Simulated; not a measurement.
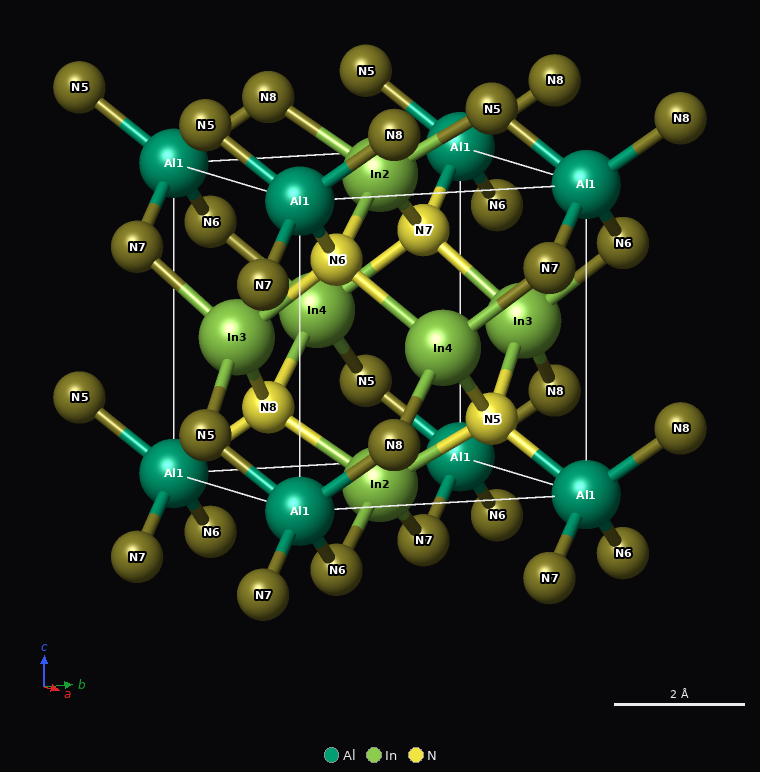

Fig. 1: The input geometry (ball-and-stick view of the cell of the calculation, seen slightly off an axis; neighbours outside the cell are drawn fainter; atoms are numbered from 1 in the order of the input). An atom can appear more than once, as a periodic image. Near neighbours in the periodic cell (some may lie outside the picture): Al has 4 N at 1.92 Å; In has 4 N at 2.16 Å; N has 1 Al at 1.92 Å and 3 In at 2.16 Å.

Geometry relaxation of AlIn₃N₄

- system: AlIn₃N₄ (P-43m, 8 atoms in the cell)
- method: DFT r2SCAN, scalar-relativistic, plane waves, PAW, no spin polarisation

The structure was made by swapping elements on the sites of another compound; it need not be a known phase. It belongs to a series of runs on one base structure; here: Ga -> In on all its sites, cell and atoms relaxed. Figures and captions count atoms from 1; the log counts them from 0 in places.

Input
```yaml
crystal:
  lattice:
    - [4.833574396, 0.0, 0.0]
    - [0.0, 4.833574396, 0.0]
    - [0.0, 0.0, 4.833574396]
  atoms:
    - { symbol: Al, position: [0.0, 0.0, 0.0] }
    - { symbol: In, position: [0.5, 0.5, 0.0] }
    - { symbol: In, position: [0.5, 0.0, 0.5] }
    - { symbol: In, position: [0.0, 0.5, 0.5] }
    - { symbol: "N", position: [0.7709709724, 0.7709709724, 0.2290290276] }
    - { symbol: "N", position: [0.7709709724, 0.2290290276, 0.7709709724] }
    - { symbol: "N", position: [0.2290290276, 0.7709709724, 0.7709709724] }
    - { symbol: "N", position: [0.2290290276, 0.2290290276, 0.2290290276] }
basis:
  ecutwfc: 500
kpoints:
  mp_grid: { grid: [6, 6, 6] }
hamiltonian:
  xc: r2scan
scf:
  occupations: { method: gaussian, width: 0.02 }
output:
  forces: true
  stress: true
  eigenvalues: true
relax:
  adjacent_minimum: "off"
  f_tol: 0.01
  max_steps: 60
  cell: { stress_tol: 0.1 }
```

Run as:
```bash
dft run input.yaml --threads 2 --pin off --max-ram 5120MiB --backend cpu --events-out ev --progress --plain --runs-dir out
```

The program's output
```
Engine: dft, aarch64-unknown-linux-gnu
Pseudopotentials: kind: paw
Pseudopotential: Al, paw, valence charge 3, recommended cutoff 500 eV (meta_gga), Al.paw
Pseudopotential: In, paw, valence charge 13, recommended cutoff 500 eV (meta_gga), In.paw
Pseudopotential: N, paw, valence charge 5, recommended cutoff 500 eV (meta_gga), N.paw
Functional definition: r2SCAN
  parameter k0 = 0.174
  parameter k1 = 0.065
  parameter a1 = 4.9479
  exchange = r2scan_x(k0 = k0, k1 = k1, a1 = a1)
  correlation = r2scan_c
Crystal: 8 atoms, lattice volume = 112.929 Å³
Basis set: ecut = 500 eV, 2897 PW (Γ), exchange–correlation on 144×144×144 points (64 copies of the dense FFT grid, shifted against one another)
Bands: 39, of which v1, the nominal top of the filled ones, is band 31 counted from 1 (30 counted from 0)
Symmetry: 24 space group operations
Space group: P-43m (ITA 215), of the structure as read, at distance tolerance 4.8e-5 Å
k-points: 20 of 216 (time reversal used)
Non-local potential: Al, projectors of the file, l = 0: 2, l = 1: 2, l = 2: 1
Non-local potential: In, projectors of the file, l = 0: 2, l = 1: 2, l = 2: 2, l = 3: 2
Non-local potential: N, projectors of the file, l = 0: 2, l = 1: 2, l = 2: 1
PAW form: soft (Blöchl's): semilocal exchange-correlation on the pseudo side does not see the compensation charge
PAW frozen core: Al, regenerated for the run's functional (the file was generated under x = pbe(κ = 0.804, μ = 0.2195149727645171), c = pbe(β = 0.06672455060314922))
PAW frozen core: In, regenerated for the run's functional (the file was generated under x = pbe(κ = 0.804, μ = 0.2195149727645171), c = pbe(β = 0.06672455060314922))
PAW frozen core: N, regenerated for the run's functional (the file was generated under x = pbe(κ = 0.804, μ = 0.2195149727645171), c = pbe(β = 0.06672455060314922))
PAW one-centre angular grid: Al, 302 points (default); XC on 160 Gauss nodes
PAW one-centre angular grid: In, 590 points (default); XC on 289 of its mesh's 2783 points in the sphere
PAW one-centre angular grid: N, 302 points (default); XC on 160 Gauss nodes
Initial density: superposition of atomic densities (neutral atoms: chi_scale 0, normalization atom), corrected by the library's trained network
Initial wavefunctions: pseudopotential atomic-orbital guess
Functional: x = r2scan, c = r2scan; τ floored in thin density (d = 2e-4 eV/Å³)
SCF iter   1: F=—  HF=-18918.411776 eV  |F-HF|=—  |Δ(HF+E_count)|=         —  Δρ=8.61e-3  dr2=5.26e-2  dr2_τ=3.45e-1  ethr=1.77e-3  ⟨swp⟩=7.0  Hψ=3260  notcnv=0
preconditioner: auto → Resta (q_TF=auto, 2.469 Å⁻¹)  ε∞=4.1  [insulator: Δε(μ)=0.833 eV  Ē_g=15.635 eV  σ=0.020 eV  W_gap=1.00  n_scr=26 (ndim 8)  ℏωp=27.5 eV  f_vac=0.000  D(μ)=0.00/eV (n_scr^D=0)  ε∞_Penn≈4.1]
SCF iter   2: F=—  HF=-18918.550119 eV  |F-HF|=—  |Δ(HF+E_count)|=   1.38e-1  Δρ=4.84e-3  dr2=1.88e-2  dr2_τ=4.82e-4  ethr=8.48e-5  ⟨swp⟩=3.0  Hψ=1741  notcnv=0  defer=69
SCF iter   3: F=—  HF=-18918.548699 eV  |F-HF|=—  |Δ(HF+E_count)|=   1.42e-3  Δρ=1.91e-3  dr2=3.18e-3  dr2_τ=6.20e-4  ethr=3.03e-5  ⟨swp⟩=3.5  Hψ=1349  notcnv=0  defer=69
SCF iter   4: F=—  HF=-18918.547987 eV  |F-HF|=—  |Δ(HF+E_count)|=   7.12e-4  Δρ=2.96e-4  dr2=8.78e-5  dr2_τ=2.79e-5  ethr=5.12e-6  ⟨swp⟩=2.0  Hψ=1078  notcnv=0  defer=69
SCF iter   5: F=—  HF=-18918.548020 eV  |F-HF|=—  |Δ(HF+E_count)|=   3.30e-5  Δρ=1.06e-4  dr2=1.31e-5  dr2_τ=4.11e-7  ethr=1.42e-7  ⟨swp⟩=2.6  Hψ=1339  notcnv=0  defer=69
SCF iter   6: F=—  HF=-18918.548024 eV  |F-HF|=—  |Δ(HF+E_count)|=   4.35e-6  Δρ=1.44e-5  dr2=2.50e-7  dr2_τ=9.78e-9  ethr=2.10e-8  ⟨swp⟩=2.0  Hψ=979  notcnv=0  defer=69
SCF iter   7: F=-18918.548024 eV  HF=-18918.548024 eV  |F-HF|=1.67e-8  |Δ(HF+E_count)|=   1.31e-7  Δρ=5.40e-6  dr2=4.16e-8  dr2_τ=1.64e-9  ethr=1.61e-10  ⟨swp⟩=11.4  Hψ=3369  notcnv=0
SCF 1 converged in 7 iterations: F = -18918.548024 eV  dr2 = 4.16e-8
  greatest PAW one-centre occupation: 0.984 electrons in one spin orbital (limit 2), on the In atom at site 2 (counted from 0), in its partial waves of l = 2
relax step   1: F+E_penalty+E_count = -18918.54802441 eV  Δ(F+E_penalty+E_count) = +0.000e0 eV  max|allowed force component| = 2.999e-3 eV/Å  Δτ_max = 0.0000 Å  P = +0.046 GPa  Ω = 112.929 Å³  (7 SCF iters, dr2 threshold 1.00e-7 eV, accepted)
Initial density: handed on by an earlier stage of this run
Initial wavefunctions: pseudopotential atomic-orbital guess (no wavefunctions were taken with the density)
iter 1 solved again at ethr=4.66e-8 eV; its pass at ethr=3.10e-3 eV (dr2=2.89e-5 eV) is discarded
SCF iter   1: F=—  HF=-18918.548023 eV  |F-HF|=—  |Δ(HF+E_count)|=         —  Δρ=5.22e-6  dr2=3.90e-8  dr2_τ=1.48e-9  ethr=4.66e-8  ⟨swp⟩=3.5  Hψ=5664  notcnv=0
preconditioner: auto → Resta (q_TF=auto, 2.469 Å⁻¹)  ε∞=4.1  [insulator: Δε(μ)=0.842 eV  Ē_g=15.542 eV  σ=0.020 eV  W_gap=1.00  n_scr=26 (ndim 8)  ℏωp=27.5 eV  f_vac=0.000  D(μ)=0.00/eV (n_scr^D=0)  ε∞_Penn≈4.1]
SCF iter   2: F=—  HF=-18918.548024 eV  |F-HF|=—  |Δ(HF+E_count)|=   1.44e-6  Δρ=2.54e-6  dr2=5.94e-9  dr2_τ=7.38e-10  ethr=6.28e-11  ⟨swp⟩=2.1  Hψ=1388  notcnv=0
SCF iter   3: F=—  HF=-18918.548024 eV  |F-HF|=—  |Δ(HF+E_count)|=   2.10e-9  Δρ=1.16e-6  dr2=1.43e-9  dr2_τ=7.69e-11  ethr=9.58e-12  ⟨swp⟩=1.0  Hψ=780  notcnv=0
SCF iter   4: F=-18918.548024 eV  HF=-18918.548024 eV  |F-HF|=1.09e-11  |Δ(HF+E_count)|=  7.53e-10  Δρ=1.34e-7  dr2=2.71e-11  dr2_τ=9.51e-13  ethr=1.00e-12  ⟨swp⟩=3.4  Hψ=3066  notcnv=0
SCF 2 converged in 4 iterations: F = -18918.548024 eV  dr2 = 2.71e-11
relax step   2: F+E_penalty+E_count = -18918.54802443 eV  Δ(F+E_penalty+E_count) = -1.732e-8 eV  max|allowed force component| = 2.974e-3 eV/Å  Δτ_max = 0.0000 Å  P = +0.045 GPa  Ω = 112.929 Å³  stress off target by 4.52e-2 GPa  SCF on the basis re-selected at this cell (its energy is not comparable with the rows above)  (4 SCF iters)
```

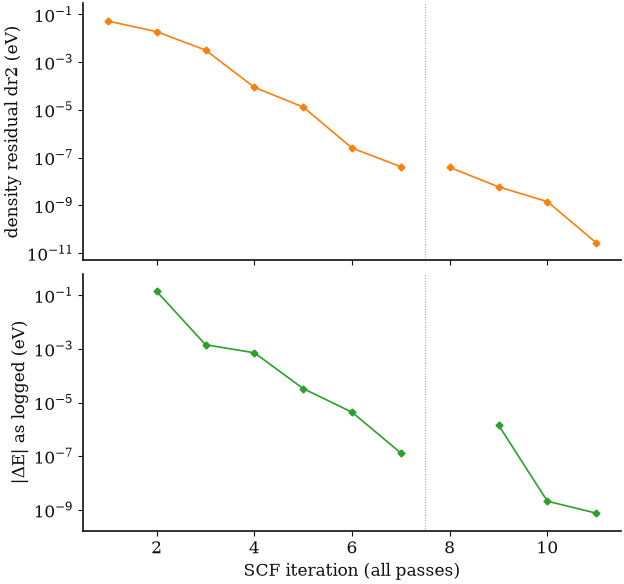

Fig. 2: Convergence of the self-consistent field: density residual dr2 and size of the energy change against the SCF iteration. The dotted lines part the SCF passes of the relaxation: geometry steps, rejected trials and re-solves on a re-selected basis. The passes take 7 and 4 iterations.

```
basis re-selected at this cell: Δ(F+E_penalty+E_count) = -1.732e-8 eV, ΔP = -0.000 GPa vs the last step (what re-selecting the basis moved, of the pressure what is left beyond the Pulay correction that the steps carried, after the strain that the cell walked since its last selection, with what the two solves' SCF thresholds leave and, on support functions, any second-order correction that the steps lacked; it is no measure of the basis error at this ecutwfc). This SCF's stress stands 4.52e-2 GPa from its target on what of the cell is left free (relax.cell.stress_tol is 1.00e-1 GPa) and its largest allowed force component is 2.97e-3 eV/Å (relax.f_tol is 1.00e-2 eV/Å): within both
SCF converged after 4 iterations
Free energy (F): -18918.548024 eV
Harris-Foulkes:  -18918.548024 eV  (|F-HF|=1.09e-11)
Internal energy: -18918.548024 eV  (E = F + TS)
E sigma→0 (E₀):  -18918.548024 eV
Fermi energy:    9.227748 eV
--- Per-component energies (eV) ---
  E_band       = -25.272751
  E_kinetic    = 1281.126885
  E_local      = -4160.932131  (includes V_loc(G=0)·N_el)
  E_nonlocal   = 1299.625564
  E_hartree    = 1617.269753
  E_xc         = -876.758716
  E_vxc        = -687.294630  (∫ρ·V_xc dr)
  E_paw        = -13551.615306  (= ΣΔE_a)
  E_vpaw       = -1034.844081  (= ΣTr[D̂ρ^β])
  E_aug_tail   = 0.000081  (compensation charges beyond the density's cutoff)
  E_vtau       = 42.506099  (kinetic-family band-sum trace: ∫τ·v_τ [+ j·A + Jᵃ·Aᵃ] dr)
  E_ewald      = -4529.982426
  E_core_change = 2.718271  (= ΣΔE_core)
  E_smearing   = -0.000000  (= −TS)
  E_closure    = -0.000000  (closes the sum)
  Σ components = -18918.548024   (vs F -18918.548024, Δ=0.00e0)
--- Forces (eV/Å), atoms counted from 1 ---
  atom   1  Al    -0.00000000     0.00000000     0.00000000
  atom   2  In    -0.00000000     0.00000000    -0.00000000
  atom   3  In    -0.00000000    -0.00000000     0.00000000
  atom   4  In    -0.00000000     0.00000000     0.00000000
  atom   5  N      0.00297388     0.00297388    -0.00297388
  atom   6  N      0.00297388    -0.00297388     0.00297388
  atom   7  N     -0.00297388     0.00297388     0.00297388
  atom   8  N     -0.00297388    -0.00297388    -0.00297388
  max |Σ_I F_I| component: 8.28e-17 eV/Å
--- Stress (GPa, compression-positive) ---
        0.045230      -0.000000       0.000000
       -0.000000       0.045230      -0.000000
        0.000000      -0.000000       0.045230
  P = ⅓ Tr σ = 0.0452 GPa (0.452 kbar)
--- Band table (eV; the first three rows and the last of 20) ---
  k-point 0: bands = ["-6.5622", "-6.2714", "-6.2714", "-6.2714", "-4.7650", "-4.6906", "-4.6906", "-4.6906", "-4.5718", "-4.5718", "-4.4235", "-4.4235", "-4.3848", "-4.3848", "-4.3848", "-4.2314", "-2.8360", "-2.8360", "-2.8360", "3.6715", "4.0274", "4.0274", "6.4478", "6.4478", "6.4478", "6.9396", "6.9396", "6.9396", "8.7742", "8.7742", "8.7742", "9.6481", "12.5939", "12.5939", "12.5939", "15.2634", "15.2634", "17.0982", "19.5419"]
  k-point 1: bands = ["-6.5407", "-6.2690", "-6.2690", "-6.2358", "-4.7708", "-4.6876", "-4.6876", "-4.6221", "-4.5694", "-4.5524", "-4.4375", "-4.4309", "-4.4309", "-4.4247", "-4.3826", "-4.2470", "-3.0458", "-2.7730", "-2.7730", "3.7787", "4.1314", "4.2054", "6.3308", "6.3493", "6.3493", "6.6833", "6.9291", "6.9291", "7.9919", "8.6984", "8.6984", "10.5301", "12.6949", "13.0185", "13.0185", "15.4058", "15.5571", "17.2521", "19.0435"]
  k-point 2: bands = ["-6.5054", "-6.2642", "-6.2642", "-6.1512", "-4.7375", "-4.6694", "-4.6694", "-4.5779", "-4.5314", "-4.5287", "-4.5287", "-4.5054", "-4.4303", "-4.3758", "-4.3734", "-4.2878", "-3.5301", "-2.6524", "-2.6524", "3.9343", "4.4089", "4.6911", "6.0216", "6.0216", "6.1269", "6.1352", "7.0346", "7.2047", "7.2047", "8.3864", "8.3864", "11.7087", "12.8397", "14.0508", "14.0508", "15.7971", "16.1236", "17.3958", "18.1797"]
  k-point 19: bands = ["-6.6691", "-6.1849", "-6.1849", "-6.1849", "-4.7111", "-4.7111", "-4.7111", "-4.5781", "-4.5781", "-4.5549", "-4.5549", "-4.5549", "-4.2883", "-4.2883", "-4.2883", "-3.3220", "-3.3220", "-3.3220", "-2.6465", "3.0395", "3.0395", "3.0395", "3.1113", "7.5988", "7.5988", "7.5988", "8.4121", "8.4121", "8.4263", "8.4263", "8.4263", "12.9336", "13.0594", "13.0594", "13.0594", "16.7775", "16.7775", "16.7775", "18.0990"]
--- Relaxed structure (1 steps of the walk, 1 accepted, 1 SCFs on fresh bases) ---
  F+E_penalty+E_count = -18918.54802443 eV   max|allowed force component| = 2.974e-3 eV/Å   (the final SCF, on the basis selected at the relaxed cell)
  cell:  # Å, volume = 112.9289 Å³
    - [4.833574396, 0.0, 0.0]
    - [0.0, 4.833574396, 0.0]
    - [0.0, 0.0, 4.833574396]
  atoms:
    - { symbol: Al, position: [0.0, 0.0, 0.0] }
    - { symbol: In, position: [0.5, 0.5, 0.0] }
    - { symbol: In, position: [0.5, 0.0, 0.5] }
    - { symbol: In, position: [0.0, 0.5, 0.5] }
    - { symbol: N, position: [0.7709709724000001, 0.7709709724000001, 0.22902902760000002] }
    - { symbol: N, position: [0.7709709724000001, 0.22902902760000002, 0.7709709724000001] }
    - { symbol: N, position: [0.22902902760000002, 0.7709709724000001, 0.7709709724000001] }
    - { symbol: N, position: [0.22902902760000002, 0.22902902760000002, 0.22902902760000002] }
```

Trajectory as extended XYZ (Å, eV, eV/Å), 2 frames, from step=1 to step=2
```
8
Lattice="4.8336 0.0000 0.0000 0.0000 4.8336 0.0000 0.0000 0.0000 4.8336" Properties=species:S:1:pos:R:3:forces:R:3 step=1 energy=-18918.54802 pressure_GPa=0.05
Al    0.0000    0.0000    0.0000    0.0000   0.0000   0.0000
In    2.4168    2.4168    0.0000    0.0000   0.0000   0.0000
In    2.4168    0.0000    2.4168    0.0000   0.0000   0.0000
In    0.0000    2.4168    2.4168    0.0000   0.0000   0.0000
N     3.7265    3.7265    1.1070    0.0030   0.0030  -0.0030
N     3.7265    1.1070    3.7265    0.0030  -0.0030   0.0030
N     1.1070    3.7265    3.7265   -0.0030   0.0030   0.0030
N     1.1070    1.1070    1.1070   -0.0030  -0.0030  -0.0030
8
Lattice="4.8336 0.0000 0.0000 0.0000 4.8336 0.0000 0.0000 0.0000 4.8336" Properties=species:S:1:pos:R:3:forces:R:3 step=2 energy=-18918.54802 pressure_GPa=0.05
Al    0.0000    0.0000    0.0000    0.0000   0.0000   0.0000
In    2.4168    2.4168    0.0000    0.0000   0.0000   0.0000
In    2.4168    0.0000    2.4168    0.0000   0.0000   0.0000
In    0.0000    2.4168    2.4168    0.0000   0.0000   0.0000
N     3.7265    3.7265    1.1070    0.0030   0.0030  -0.0030
N     3.7265    1.1070    3.7265    0.0030  -0.0030   0.0030
N     1.1070    3.7265    3.7265   -0.0030   0.0030   0.0030
N     1.1070    1.1070    1.1070   -0.0030  -0.0030  -0.0030
```

Summary

```csv
quantity,value
outcome,converged
space group (tolerance 0.01 Å),P-43m (215)
electrons treated,62
free energy,−18918.5480 eV
Fermi energy,9.228 eV
gap on the k-point mesh,0.84 eV
pressure,0.05 GPa
final volume,112.93 Å³
largest force (length of the vector) at the end,0.005 eV/Å
final cell,"a = 4.834 Å, b = 4.834 Å, c = 4.834 Å, α = 90.00°, β = 90.00°, γ = 90.00°"
hardware,"2 threads of Arm Neoverse V1, 24 GiB of memory available, shared host"
wall time,20 s (CPU time 40 s)
peak memory,0.55 GiB
```
